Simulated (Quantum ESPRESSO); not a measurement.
# Atoms in BPO₄

BPO₄, tetragonal, space group I4̄ (No. 82), with a = 4.427 Å and c = 6.711 Å. This is the relaxed structure, by PBE in Quantum ESPRESSO.

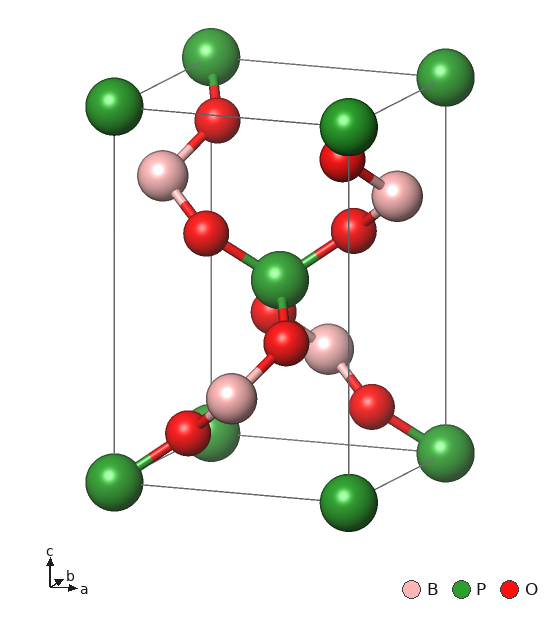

An atom on a face belongs half to this cell, one on an edge a quarter and one at a corner an eighth, since the neighbouring cells share it. That gives:

| element | place | drawn | share of each | atoms |
| --- | --- | --- | --- | --- |
| B | on a face | 4 | 1/2 | 2 |
| P | at a corner | 8 | 1/8 | 1 |
| P | inside | 1 | 1 | 1 |
| O | inside | 8 | 1 | 8 |

So the cell holds 2 B, 2 P and 8 O, which is two formula units of BPO₄.

Its volume is 131.53 Å³ and the atoms in it weigh 211.56 u, so the density is 211.56 × 1.6605 / 131.53 = 2.67 g/cm³.

The run (Quantum ESPRESSO's pw.x, cell relaxation, PBE, BPO4, 6 atoms, k-mesh 6×6×6, cutoff 884.4 eV) took 5.6 min on 8 MPI ranks of Intel Xeon at 2.50GHz (Skylake/Cascade Lake), shared host.

[This study's Quantum ESPRESSO runs used version 7.5.]
